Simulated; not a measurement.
# GeNH2 (quartet): correlated methods under varied settings at distance Ge1–N2 = 2.397 Å

What do other methods, bases and active spaces give for GeNH2 (quartet) at this geometry, and how long do they take?

Computed with an electronic-structure code, Gaussian basis. Level: the settings change from run to run.

## (1) The system

The geometry derives from a PBE0/def2-TZVP stationary point (not a proven minimum). One bond is set to the value named and the two fragments are kept rigid. No spin-orbit coupling is included. The filled d shell of Ge may be among the frozen orbitals whatever the setting's name suggests; the logs give the count.

4 atoms, charge 0, spin multiplicity 4.

Atoms are counted from 1 here; the program's logs count them from 0.

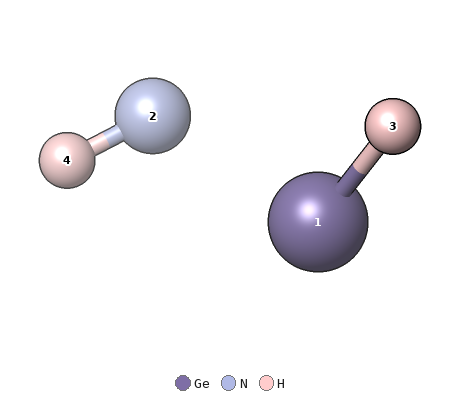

The geometry (germanium purple, nitrogen light blue, hydrogen pink); atoms are numbered from 1 in the order of the file.

## (2) CCSDT/cc-pVDZ

Input file in.yaml:

```yaml
crystal:
  periodic: [false, false, false]
  atoms:
    - {symbol: Ge, position_ang: [0.005629, 0.053443, 0.400301]}
    - {symbol: N, position_ang: [-0.089571, -0.214885, -1.979730]}
    - {symbol: H, position_ang: [0.287566, -1.309260, 1.100347]}
    - {symbol: H, position_ang: [0.551455, 0.443894, -2.438112]}
basis:
  gaussian: {orbitals: cc-pVDZ}
magnetization: {spin_polarized: false, initial_magnetization: 3}
hamiltonian: {xc: {name: r2SCAN}}
correlation: {method: ccsdt, electrons: outside_noble_gas, diis_vectors: 2}
```

Command:

```bash
$ dft run in.yaml --threads 1 --pin off --events-out ev --progress --plain --max-ram 2393MiB
```

The log of the run, shortened:

```text
Functional definition: r2SCAN
  name "r2SCAN"
  cite "Furness, Kaplan, Ning, Perdew & Sun, J. Phys. Chem. Lett. 11, 8208 (2020) doi:10.1021/acs.jpclett.0c02405"
  cite "Furness, Kaplan, Ning, Perdew & Sun, J. Phys. Chem. Lett. 11, 9248 (2020) doi:10.1021/acs.jpclett.0c03077"
  parent r2scan
[...]
985 factors; integrals over basis functions are off by at most 2.2e-7 eV
[...]
mean field -58033.75571531 eV, -2132.7011858452 hartree, gradient 9.5e-6 eV, S^2 3.750000; 3 other end points of the search recorded, 0 dependent functions left out
[...]
15 core orbitals not correlated: weight in the atoms' cores, before any rotation towards them, 0.999 or more for the frozen orbitals, at most 0.000 for the correlated occupied ones
reference -57981.47395527 eV, -2130.7798666017 hartree; 7, 4 occupied and 29, 32 virtual orbitals, 985 factors
second order -5.81341707 eV of doubles, -0.54536021 eV of singles
cycle   1  -6.67088992 eV  change   -3.0e-1 eV  update   8.8e-2
[...]
cycle  36  -7.28170079 eV  change    4.7e-8 eV  update   1.1e-6
Total energy: -57988.75565607 eV, -2131.0474641701 hartree
```

It took 46 s on 1 thread of Arm Neoverse V1, shared host.

From the report: correlation -7.2817 eV; T1 0.037; largest double amplitude 0.10. The orbitals are Kohn-Sham ones, so correlation energy and T1 don't compare with those on Hartree-Fock orbitals.

## (3) CCSDT/6-31G*

Edit in.yaml of step 2 so:

```diff
@@ -8,5 +8,5 @@
 basis:
-  gaussian: {orbitals: cc-pVDZ}
+  gaussian: {orbitals: "6-31G*"}
 magnetization: {spin_polarized: false, initial_magnetization: 3}
-hamiltonian: {xc: {name: r2SCAN}}
-correlation: {method: ccsdt, electrons: outside_noble_gas, diis_vectors: 2}
+hamiltonian: {xc: {name: PBE}}
+correlation: {method: ccsdt, electrons: outside_noble_gas}
```

Launched as before.

The log of the run, shortened:

```text
Functional definition: PBE
  name "PBE"
  cite "Perdew, Burke & Ernzerhof, Phys. Rev. Lett. 77, 3865 (1996) doi:10.1103/PhysRevLett.77.3865"
  parent pbe
[...]
899 factors; integrals over basis functions are off by at most 1.3e-7 eV
[...]
mean field -58017.70526557 eV, -2132.1113426965 hartree, gradient 3.0e-6 eV, S^2 3.750000; 3 other end points of the search recorded, 0 dependent functions left out
[...]
15 core orbitals not correlated: weight in the atoms' cores, before any rotation towards them, 0.999 or more for the frozen orbitals, at most 0.000 for the correlated occupied ones
reference -57973.96686629 eV, -2130.5039861701 hartree; 7, 4 occupied and 32, 35 virtual orbitals, 899 factors
second order -5.59170715 eV of doubles, -0.63185225 eV of singles
cycle   1  -6.44699393 eV  change   -2.1e-1 eV  update   9.1e-2
[...]
cycle  25  -7.06534091 eV  change    2.2e-8 eV  update   1.1e-6
Total energy: -57981.03220720 eV, -2130.7636326595 hartree
```

It took 44 s on 1 thread of Arm Neoverse V1, shared host; peak memory 0.31 GiB.

From the report: correlation -7.0653 eV; T1 0.039; largest double amplitude 0.09. The orbitals are Kohn-Sham ones, so correlation energy and T1 don't compare with those on Hartree-Fock orbitals.

## (4) CCSDT on ROHF/STO-3G

Edit in.yaml of step 3 so:

```diff
@@ -8,5 +8,6 @@
 basis:
-  gaussian: {orbitals: "6-31G*"}
+  gaussian: {orbitals: STO-3G}
 magnetization: {spin_polarized: false, initial_magnetization: 3}
-hamiltonian: {xc: {name: PBE}}
-correlation: {method: ccsdt, electrons: outside_noble_gas}
+correlation: {method: ccsdt, electrons: all, diis_vectors: 2}
+scf: {lower_state_search: full}
+output: {forces: true}
```

The command is unchanged.

The log of the run, shortened:

```text
Functional definition: HF
  name "HF"
  cite "Fock, Z. Phys. 61, 126 (1930) doi:10.1007/BF01340294"
  parent pbe
[...]
324 factors; integrals over basis functions are off by at most 3.7e-8 eV
[...]
mean field -57320.40186938 eV, -2106.4859155360 hartree, gradient 1.7e-6 eV, S^2 3.750000; 8 other end points of the search recorded, 0 dependent functions left out
determinant -57320.40186938 eV, -2106.4859155360 hartree, with singles and doubles -57322.52097751 eV, -2106.5637913232 hartree
determinant -57318.76542145 eV, -2106.4257771835 hartree, with singles and doubles -57320.51548713 eV, -2106.4900909111 hartree
reference -57320.40186938 eV, -2106.4859155360 hartree; 22, 19 occupied and 3, 6 virtual orbitals, 324 factors
second order -1.10825212 eV of doubles, -0.09714146 eV of singles
cycle   1  -1.60841553 eV  change   -4.0e-1 eV  update   7.3e-2
[...]
cycle   3  -2.19924677 eV  change    1.3e-7 eV  update   5.9e-7
[...]
Total energy: -57322.60111615 eV, -2106.5667363641 hartree
Atom 0 at     0.005629     0.053443     0.400301 Å, force     0.374572    -1.144926    -1.397366 eV/Å
Atom 1 at    -0.089571    -0.214885    -1.979730 Å, force    -2.565570    -2.764223     3.386668 eV/Å
Atom 2 at     0.287566    -1.309260     1.100347 Å, force    -0.310325     1.170670    -0.747789 eV/Å
Atom 3 at     0.551455     0.443894    -2.438112 Å, force     2.501323     2.738479    -1.241512 eV/Å
Dipole moment:     0.137050     0.196176    -0.045874 e Å
```

Run time: 93 s. Hardware: 1 thread of Arm Neoverse V1, shared host; peak memory 0.51 GiB.

From the report: correlation -2.1992 eV; T1 0.043; largest double amplitude 0.15.

## (5) The runs in one table

Where basis and cores are those of an earlier UCCSDT(Q)/cc-pVDZ run (-57988.9900 eV), and the state is the same kind, the miss against it is given.

```
                             level         correlated  functions  energy (eV)  from UCCSDT(Q) (meV)  time
CCSDT/cc-pVDZ (on r2SCAN orbitals)  outside noble gas         51  -57988.7557                 234.3  46 s
    CCSDT/6-31G* (on PBE orbitals)  outside noble gas         54  -57981.0322                        44 s
              CCSDT on ROHF/STO-3G                all         25  -57322.6011                        93 s
```

## (6) What came out

| quantity | value |
| --- | --- |
| runs | 3 |
| quickest | CCSDT/6-31G* (on PBE orbitals), 44 s |
| slowest | CCSDT on ROHF/STO-3G, 93 s |

What this shows: Total energies in different bases, with other cores or another treatment of relativity can't be set against each other. CCSDT on ROHF/STO-3G took 2 times as long as CCSDT/6-31G* (on PBE orbitals); the jobs differ in more than the method. Cores frozen from Kohn-Sham orbitals shift the total energy.
